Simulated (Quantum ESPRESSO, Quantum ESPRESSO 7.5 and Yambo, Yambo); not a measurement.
# How the form of the self-energy moves the gap of Sb (buckled honeycomb monolayer)

Aim: compare treatments of exchange, screening and correlation for the gap of Sb (buckled honeycomb monolayer).

Calculated with Quantum ESPRESSO 7.5 and Yambo 5.3.0; PBE and many-body steps on it, plane waves.

**The experiments to reproduce.**

- Gap 2.21 eV: optical gap from PL emission peak; photoluminescence, 355 nm excitation; monolayer (antimonene on antimony oxide after hydrogen reduction) (“Ultrathin high-κ antimony oxide single crystals”, 2020, pmc:7237679).

## 1. Set-up

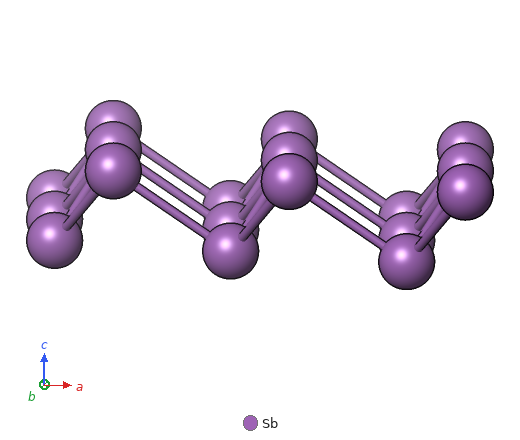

The starting structure, seen nearly edge on (antimony purple). 3×3×1 cells are drawn.

The cell holds 2 atoms: 2 Sb. Its edges and angles: a = 4.127 Å, b = 4.127 Å, c = 14.000 Å, α = 90.0°, β = 90.0°, γ = 120.0°. Vacuum lies along c.

The structure was relaxed with PBE. The runs that relaxed it are not among those shown. Spin-orbit coupling is left out unless a step names it.

## 2. Empty states on the mesh, 6×6×1 mesh, 423 bands

This step: Quantum ESPRESSO 7.5; DFT, PBE, plane waves, norm-conserving pseudopotentials.

The sums over transitions need many empty states on a uniform mesh; this step solves for them.

pw.in

```
&control
  calculation = 'nscf'
  prefix = 'x'
  outdir = 'o'
  pseudo_dir = 'pseudo'
/
&system
  ibrav = 0
  nat = 2
  ntyp = 1
  ecutwfc = 88.0
  nbnd = 423
  force_symmorphic = .true.
/
&electrons
  conv_thr = 1e-9
  electron_maxstep = 80
  diago_full_acc = .true.
  diago_thr_init = 5e-6
/
ATOMIC_SPECIES
  Sb 121.76 Sb.upf
CELL_PARAMETERS angstrom
  4.1272254436 0.0000000001 0.0000000000
  -2.0636127219 3.5742820813 0.0000000000
  0.0000000000 0.0000000000 14.0000000000
ATOMIC_POSITIONS crystal
  Sb 0.3333333333 0.6666666667 0.4415848827
  Sb 0.6666666667 0.3333333333 0.5584151173
K_POINTS automatic
  6 6 1 0 0 0
```

Run with:

```
$ OMP_NUM_THREADS=1 mpirun -n 4 pw.x -nk 4 -in pw.in > pw.out
```

The program printed:

```text
Program PWSCF v.7.5 starts

     This program is part of the open-source Quantum ESPRESSO suite
     for quantum simulation of materials; please cite
         "P. Giannozzi et al., J. Phys.:Condens. Matter 21 395502 (2009);
         "P. Giannozzi et al., J. Phys.:Condens. Matter 29 465901 (2017);
         "P. Giannozzi et al., J. Chem. Phys. 152 154105 (2020);
     in publications or presentations arising from this work. More details at

     Atomic positions and unit cell read from directory:
     o/x.save/

     Message from routine setup:
[...]
22.7203  23.9099  24.0660  24.0912  24.2881  24.3844  24.5677  24.9474
     [... 41 further rows ...]
    87.2322  87.2680  87.2742  87.5809  87.5935  87.7113  88.1086  88.1665
    88.2854  88.5800  88.7705  88.8269  89.0644  89.1486  89.3537

          k = 0.0000-0.5774 0.0000 ( 19432 PWs)   bands (ev):

     [... further k-points ...]

     highest occupied, lowest unoccupied level (ev):    -0.0917    1.2219

     XML data file, pseudopotentials, collected wavefunctions

=------------------------------------------------------------------------------=
   JOB DONE.
=------------------------------------------------------------------------------=
```

Run time: 3.6 min. Hardware: 4 MPI ranks of Arm Neoverse V2, shared host; peak memory 3 GiB.

Numbers from this step:

```
gap                                                           : 1.314 eV
k of the valence top                                          : 0, 0, 0
k of the conduction bottom                                    : 0, 0.3333, 0
least direct gap                                              : 1.578 eV
k points computed                                             : 7
lowest point of the top converged band, above the valence top : 88.8914 eV
```

On this mesh the gap is 1.314 eV.

The density comes from a self-consistent run that is not shown.

## 3. Conversion and set-up

This step: Yambo 5.3.0; conversion and set-up on PBE, plane waves, norm-conserving pseudopotentials.

The states are converted to the many-body program's format and the q mesh is built.

Run with:

```
$ (cd o/x.save; p2y > p2y.log; mv SAVE ../..); yambo > setup.log
```

The program printed:

```text
 Yambo, version 5.3.0

 [02] CORE Variables Setup
 =========================

  [02.01] Unit cells
  ==================

  Cell kind             :  HCP
  Atoms in the cell     :  Sb
  number of Sb atoms    :  2

  List of atomic masses
  Mass of Sb    :  121.7600

  List of atomic coordinates    : [cc]
  Sb1       : -0.51595E-09   4.5029       11.683      order 1
  Sb2       :   3.89966   2.25147  14.77352  order 2

  Alat factors          :   7.79933   6.75441  26.45617 [a.u.]
  Direct lattice volume :   1393.71    [a.u.]
  Direct lattice vectors:  A[ 1 ]  A[ 2 ]  A[ 3 ]
[...]
BZ  Q-points                                      :   36

 K/Q-points units:
 rlu = crystal or reduced units; cc = cartesian coordinates; iku = interal k-units

 Q [1]          [rlu]:  0.000000  0.000000  0.000000
 Q [2]          [rlu]: -0.42332E-17  0.16667       0.0000
 Q [3]          [rlu]: -0.84664E-17  0.33333       0.0000
 Q [4]          [rlu]:  0.12700E-16 -0.50000       0.0000
 Q [5]          [rlu]:  0.166667  0.166667  0.000000
 Q [6]          [rlu]:  0.166667  0.333333  0.000000
 Q [7]          [rlu]:  0.333333  0.333333  0.000000

  [03.01] X indexes
  =================

   [03.01.01] Sigma indexes
   ========================

 [06] Game Over & Game summary
```

## 4. G0W0, Godby-Needs plasmon pole

G0W0 replaces the xc potential by the self-energy, built once from these orbitals. Only a window of levels is corrected, while the sums run over the empty bands that the input names.

This step: G0W0 on PBE, plane waves, norm-conserving pseudopotentials.

gw2.in

```
HF_and_locXC
gw0
dyson
ppa
em1d
rim_cut
rim_w
RandQpts= 3000000
RandGvec= 100 RL
CUTGeo= "slab z"
RandGvecW= 9 RL
EXXRLvcs= 88 Ry
VXCRLvcs= 352 Ry
Chimod= "HARTREE"
% BndsRnXp
 1 | 209 |
%
NGsBlkXp= 10.5 Ry
% LongDrXp
 1 | 1 | 0 |
%
% GbndRnge
 1 | 209 |
%
DysSolver= "n"
ExtendOut
PPAPntXp= 27.21138 eV
% QPkrange
 1 | 1 | 22 | 25 |
 3 | 3 | 22 | 25 |
%
```

Run with:

```
$ OMP_NUM_THREADS=1 mpirun -n 4 yambo -F gw2.in -J gw2 -C gw2 > gw2.log
```

The program printed:

```text
 Yambo, version 5.3.0

 [02] CORE Variables Setup
 =========================

  [... cell, symmetries and grids as in the set-up ...]

  [02.05] Energies & Occupations
  ==============================

  [X] === General ===
  [X] Electronic Temperature                        :  0.000000  0.000000 [eV K]
  [X] Bosonic    Temperature                        :  0.000000  0.000000 [eV K]
  [X] Finite Temperature mode                       : no
  [X] El. density                                   :  0.22273E+24 [cm-3]
  [X] Fermi Level                                   : -0.091652 [eV]

  [X] === Gaps and Widths ===
  [X] Conduction Band Min                           :  1.313505 [eV]
  [X] Valence Band Max                              :  0.000000 [eV]
  [X] Filled Bands                                  :  23
  [X] Empty Bands                                   :    24   423
  [X] Direct Gap                                    :  1.577658 [eV]
  [X] Direct Gap localized at k                     :  1
  [X] Indirect Gap                                  :  1.313505 [eV]
  [X] Indirect Gap between kpts                     :  1  3
  [X] Last valence band width                       :  1.770320 [eV]
  [X] 1st conduction band width                     :  0.892837 [eV]

 [03] Transferred momenta grid and indexing
 ==========================================

 IBZ Q-points                                      :   7
 BZ  Q-points                                      :   36

 K/Q-points units:
 rlu = crystal or reduced units; cc = cartesian coordinates; iku = interal k-units

 Q [1]          [rlu]:  0.000000  0.000000  0.000000
 Q [2]          [rlu]: -0.42332E-17  0.16667       0.0000
 Q [3]          [rlu]: -0.84664E-17  0.33333       0.0000
 Q [4]          [rlu]:  0.12700E-16 -0.50000       0.0000
 Q [5]          [rlu]:  0.166667  0.166667  0.000000
 Q [6]          [rlu]:  0.166667  0.333333  0.000000
 Q [7]          [rlu]:  0.333333  0.333333  0.000000

 [04] Coloumb potential Random Integration (RIM)
 ===============================================

 Performing RIM of v_slab

  [04.01] RIM initialization
  ==========================

  * Diagonal components only detected *

  8 x (sBL volume)        :  0.039551 [a.u.]
  sBZ random points       :  3000000
  Points outside the sBZ  :  24000829
  RL volume               :  0.177979 [a.u.]
  Integrated volume       :  0.177973 [a.u.]

  [04.02] RIM integrals
  =====================

  Gamma point sphere radius             :  0.036404 [a.u.]
  Points outside the sphere             :  2398884
  [Int_sBZ(q=0) 1/q^2]*(Vol_sBZ)^(-1/3) =:  7.385819
                                 should be <:  7.795600

  Summary of Coulomb integrals for non-metallic bands |Q|[au] RIM/Bare

  Q [1] 0.100000E-4 0.947434 * Q [2] 0.155039 0.953725
  Q [5] 0.268535 1.010255 * Q [3] 0.310078 1.014225
  Q [6] 0.410195 1.014662 * Q [4] 0.465117 1.013136
  Q [7] 0.537071 1.010659
  Non-periodic chartesian directions : none
  Optical renormalization            :  26.45617 [au]
  Polarizability dimension           : length

 [05] Coloumb potential CutOffslab
 =================================

 Cut directionsZ
 Slab Cutoff:Z
 Symmetry test passed : yes

 [06] Dipoles
 ============

  [06.01] Setup: observables and procedures
  =========================================

 [07] Dynamic Dielectric Matrix (PPA)
 ====================================

 [WR./gw2//ndb.pp]---------------------------------------------------------------
  Brillouin Zone Q/K grids (IBZ/BZ)                :    7   36    7   36
  RL vectors                                       :  22895 [WF]
  Coulomb cutoff potential                         : slab z
  Electronic Temperature                           :  0.000000 [K]
  Bosonic    Temperature                           :  0.000000 [K]
  PPA    diel. fun.  energies                      : Perdew, Burke & Ernzerhof(X)+Perdew, Burke & Ernzerhof(C)
  wavefunctions                                    : Perdew, Burke & Ernzerhof(X)+Perdew, Burke & Ernzerhof(C)
[...]
Field direction                                  :  0.707107E-5  0.707107E-5   0.00000
  BZ energy Double Grid                            : no
  BZ energy DbGd points                            : 0
  BZ Q point size factor                           : -1.000000
  X Optical Averaged directions                    : none

 [08] Local Exchange-Correlation + Non-Local Fock
 ================================================

 [VXC] Plane waves :  155503
 [EXS] Plane waves :  19465

 QP @ state[ 1 ] K range:  1  1
 QP @ state[ 1 ] b range:  22  25
 QP @ state[ 2 ] K range:  3  3
 QP @ state[ 2 ] b range:  22  25

 [xc] Functional : Perdew, Burke & Ernzerhof(X)+Perdew, Burke & Ernzerhof(C)
 [xc] LIBXC used to calculate xc functional
  PP Number of Atomic Species                      :  1
  NLCC RL compoments                               :  155503
  PP Number of Atomic Species                      :  1
  NLCC RL compoments                               :  155503

 [xc] E_xc :  -38.17778 [Ha]
      E_xc :  -76.35556 [Ry]

  Local XC kind (lXC) : Perdew, Burke & Ernzerhof(X)+Perdew, Burke & Ernzerhof(C)
  Non-Local XC kind (nlXC) : Hartree-Fock

  Corrections @ K [1] :  [eV]
 <22|nlXC|22> = -13.64657  0.52505E-17 <22|lXC|22> = -12.65901 -0.37763E-15
 <23|nlXC|23> = -13.64660  0.11172E-16 <23|lXC|23> = -12.65901  0.34713E-30
 <24|nlXC|24> = -7.883613  0.11032E-17 <24|lXC|24> = -11.39975  0.13137E-27
 <25|nlXC|25> = -8.017834  0.37755E-17 <25|lXC|25> = -11.90640  0.94408E-16

  Corrections @ K [3] :  [eV]
 <22|nlXC|22> = -13.63642 -0.86479E-17 <22|lXC|22> = -12.00916 -0.18882E-15
 <23|nlXC|23> = -12.91722 -0.10518E-16 <23|lXC|23> = -11.31001 -0.70806E-16
 <24|nlXC|24> = -6.822172 -0.12816E-17 <24|lXC|24> = -9.888872  0.70806E-16
 <25|nlXC|25> = -6.050009  0.39369E-18 <25|lXC|25> = -9.865942 -0.34527E-24

 [09] Dyson equation: Newton solver
 ==================================

  [09.01] RIM-W interpolation
  ===========================

  [WARNING] RIM-W works only for 2D semiconductors with slab cutoff
  Found compatible q grid: 2D
  q_min[ 1 ]:  0.16667      0.25476E-11   0.0000     [rlu]
   0.166667  0.083333  0.000000 [iku]
  q_min[ 2 ]:  0.42332E-17  0.16667       0.0000     [rlu]
  -0.46629E-11  0.16667       0.0000     [iku]
  G-vectors :  13
  G-vectors loaded:  139
  Number of interpolated frequencies:  2

  Evaluating coefficients q = 0
  Evaluating coefficients q = 0

  [09.02] RIM-W integrals
  =======================

  8 x (sBL volume)        :  0.039551 [a.u.]
  sBZ random points       :  3000000
  Points outside the sBZ  :  24000829
  RL volume               :  0.177979 [a.u.]
  Integrated volume       :  0.177973 [a.u.]

  [09.03] RIM integrals
  =====================

  Comparison between head Wc = W - v averages: < Wc > [au] RIM-W/RIM

   < -Wc [Q = 1] > 0.346208E-1 0.530719E-4 * < -Wc [Q = 2] > 0.005612 0.005461
   < -Wc [Q = 3] > 0.001112 0.001091 * < -Wc [Q = 4] > 0.381145E-3 0.376978E-3
   < -Wc [Q = 5] > 0.001609 0.001578 * < -Wc [Q = 6] > 0.544228E-3 0.539014E-3
   < -Wc [Q = 7] > 0.256962E-3 0.255343E-3

  Comparison between head Wc = W - v averages: < Wc > [au] RIM-W/RIM

   < -Wc [G = 1,G`=0] > 0.346208E-1 0.530719E-4 * < -Wc [G = 2,G`=0] >-0.001569 0.000000
   < -Wc [G = 3,G`=0] >-0.001569 0.000000 * < -Wc [G = 4,G`=0] > 0.192759E-4  0.00000
   < -Wc [G = 5,G`=0] > 0.192617E-4  0.00000 * < -Wc [G = 6,G`=0] > 0.699463E-4  0.00000
   < -Wc [G = 7,G`=0] > 0.699632E-4  0.00000 * < -Wc [G = 8,G`=0] >-0.465338E-5  0.00000
   < -Wc [G = 9,G`=0] >-0.508657E-5  0.00000 * < -Wc [G = 10,G`=0] >-0.463970E-5  0.00000
   < -Wc [G = 11,G`=0] >-0.483188E-5  0.00000 * < -Wc [G = 12,G`=0] >-0.505262E-5  0.00000
   < -Wc [G = 13,G`=0] >-0.480935E-5  0.00000

 [10] G0W0 (W PPA)
 =================

 [  GW  ] Bands range     :    1  209
 [GW/PPA] G damping       :  0.100000 [eV]

 QP @ state[ 1 ] K range:  1  1
 QP @ state[ 1 ] b range:  22  25
 QP @ state[ 2 ] K range:  3  3
 QP @ state[ 2 ] b range:  22  25

  Sc/G bands                                       :    1  209
  Sc/G damping                                     :  0.100000 ev
  Sc bands terminator                              : no
  Sx RL components                                 :  19465

  QP @ state[ 1 ] K range                          :  1  1
  QP @ state[ 1 ] b range                          :  22  25
  QP @ state[ 2 ] K range                          :  3  3
  QP @ state[ 2 ] b range                          :  22  25
  GF energies kind                                 : Perdew, Burke & Ernzerhof(X)+Perdew, Burke & Ernzerhof(C)
  GF WF`s kind                                     : Perdew, Burke & Ernzerhof(X)+Perdew, Burke & Ernzerhof(C)
  Xs energies kind                                 : Perdew, Burke & Ernzerhof(X)+Perdew, Burke & Ernzerhof(C)
  Xs WF`s kind                                     : Perdew, Burke & Ernzerhof(X)+Perdew, Burke & Ernzerhof(C)

 [14] Game Over & Game summary
```

Numbers from this step:

- G0W0 gap on the points computed: 2.157 eV
- starting gap on the mesh: 1.314 eV
- k of the valence top: 0, 0, 0
- k of the conduction bottom: 0, 0.3333, 0
- least direct G0W0 gap on the computed points: 2.627 eV
- Z at the valence top: 0.7351
- Z at the conduction bottom: 0.7404

The gap on the mesh goes from 1.31 eV to 2.16 eV, a correction of +0.84 eV.

(Part 1 of 2 ends here.)

[Paths, hosts, dates, memory and timing lines, banners, echoed tables and standing remarks are left out of the program output.]

[Logs are printed without paths, hosts, clocks, repeated set-up lines and the standing remarks that a program may print on its own settings, such as how far it seeks lower states.]

[Runs of the session that timed out or met a known fault of the program may be left out.]

[Hosts, paths, dates, database ids (printed as entryN), source tags and the programs' standing remarks are cut or masked in the printed files.]
